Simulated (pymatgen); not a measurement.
# Reading strain from powder lines: Sr₄N₃

Sr₄N₃ (space group C2/m, No. 12), with a = 13.609 Å, b = 3.915 Å, c = 6.560 Å and β = 116.3° (computed by DFT). Kinematic patterns for Mo Kα radiation (0.7107 Å), computed for this cell and for copies with all axes scaled by +0.5 % and +1.0 %.

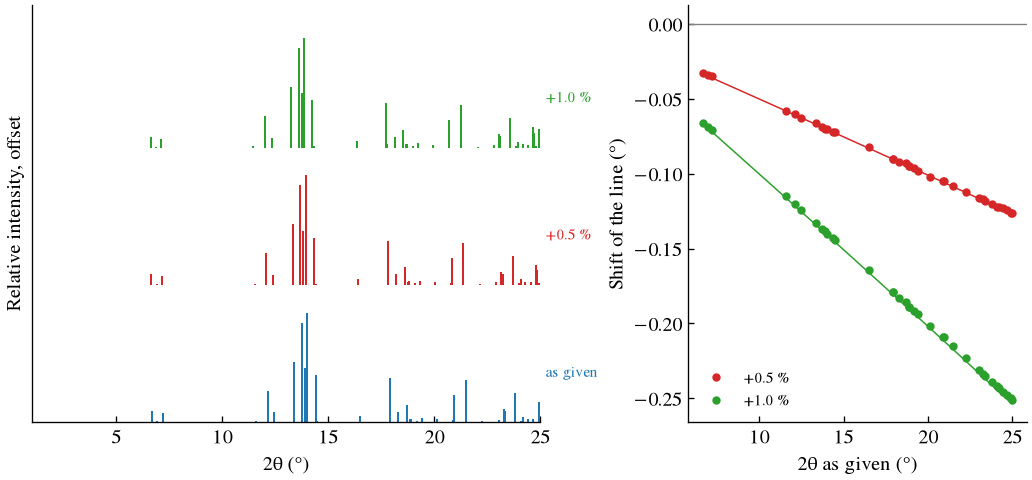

When every axis grows by 1.0 %, (200) at 6.68° moves by −0.07° and (113) at 24.95° by −0.25°. Differentiating Bragg's law gives Δ(2θ) = −2 tan θ · Δd/d (the curves on the right), so the same strain shifts lines at high angles most. That's why lattice constants are best taken from them. The run says nothing on whether this crystal structure is the stable one.

Run times and hardware (pymatgen, X-ray powder pattern, Sr4N3): 2 runs, 1.6 s each, on 1 thread of Arm Neoverse V1, shared host.
